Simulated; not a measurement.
# Te on the As site in AlAs: how the atoms around it move

Te on the As site in AlAs, a crystal with space group F4̄3m: neutral, in a supercell of 54 atoms whose total spin moment was set to 1 μB. The atoms were relaxed with r²SCAN.

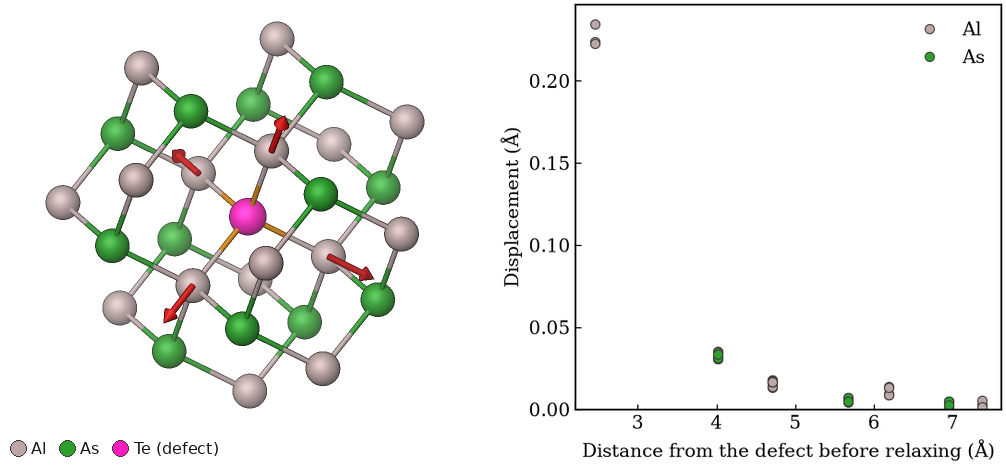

Left: the surroundings of the defect before relaxing, with arrows 6 times as long as the displacements. Right: how far each other atom moves.

The nearest neighbours of the Te atom are four Al. Their distance from it grows from 2.46 to 2.68 Å on average. The largest displacement of another atom is 0.23 Å; beyond 6.0 Å, half the shortest distance between a defect and its periodic image, no atom moves by more than 0.02 Å.

Measured cost: 23 min on 4 threads of Arm Neoverse V1, shared host (relaxation of atoms, r2SCAN, spin-polarised, Al27TeAs26, 54 atoms, k-mesh 2×2×2, cutoff 500 eV).
